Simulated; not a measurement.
# MoSe₂: why a crystal expands when it is heated

MoSe₂ (space group P6₃/mmc, No. 194). Phonons at six volumes (LDA) give the vibrational free energy that is added to the static energy. Triangles mark the minima; the curves are shifted so that they don't overlap.

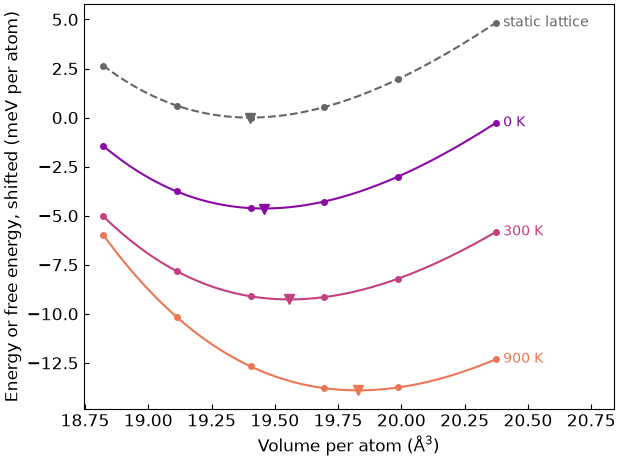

Zero-point vibrations alone move the best volume from 19.40 to 19.46 Å³ per atom, by 0.28 %. At 900 K the minimum lies at 19.83 Å³, 1.9 % above that at 0 K. Where phonons soften on expansion, a larger volume gains entropy, and with temperature that outweighs the elastic cost.

Unless a measurement is named, the values are calculated.

Measured cost: 13 s on 1 × NVIDIA GB200 with 18 threads of Arm Neoverse V2, shared host (DFPT phonons, LDA, MoSe2, 6 atoms, k-mesh 9×9×2, cutoff 420 eV, q-mesh 3×3×1).
